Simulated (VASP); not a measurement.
# The band structure of Al₂Pt

Al₂Pt in the cubic space group Fm3̄m; a = 5.896 Å. The plot shows bands computed with PBEsol in VASP (7 × 7 × 7 k-points). Zero is the Fermi level.

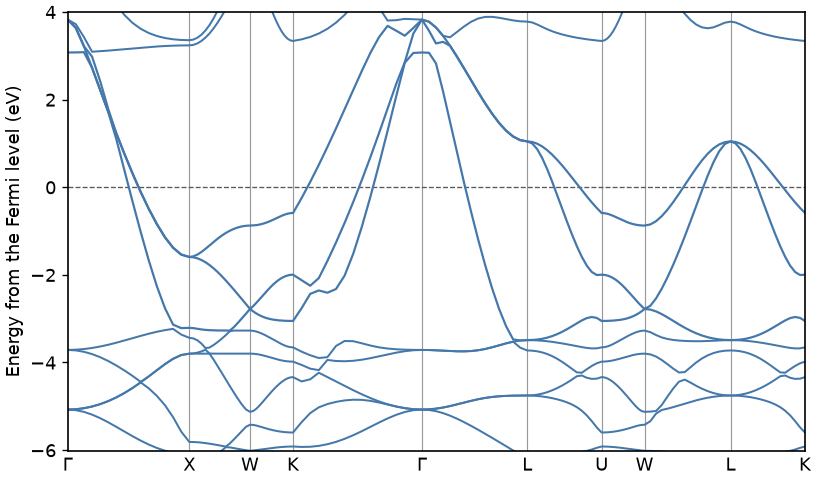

Three bands cross the Fermi level on these lines, so there is no gap. The lowest of them runs from −3.50 eV between L and Γ (about 7 % of the way from L) to 3.08 eV between Γ and X (about 13 % of the way from Γ). Another, higher up, runs from −2.78 eV at W to 3.83 eV at Γ. No spin–orbit coupling is included, which for Pt changes the bands noticeably.

Cost of the run (VASP, SCF and bands, PBEsol, Al2Pt, 3 atoms, k-mesh 7×7×7, cutoff 400 eV): 21 s of wall time on 2 MPI ranks of Intel Xeon Platinum 8488C (Sapphire Rapids), shared host.
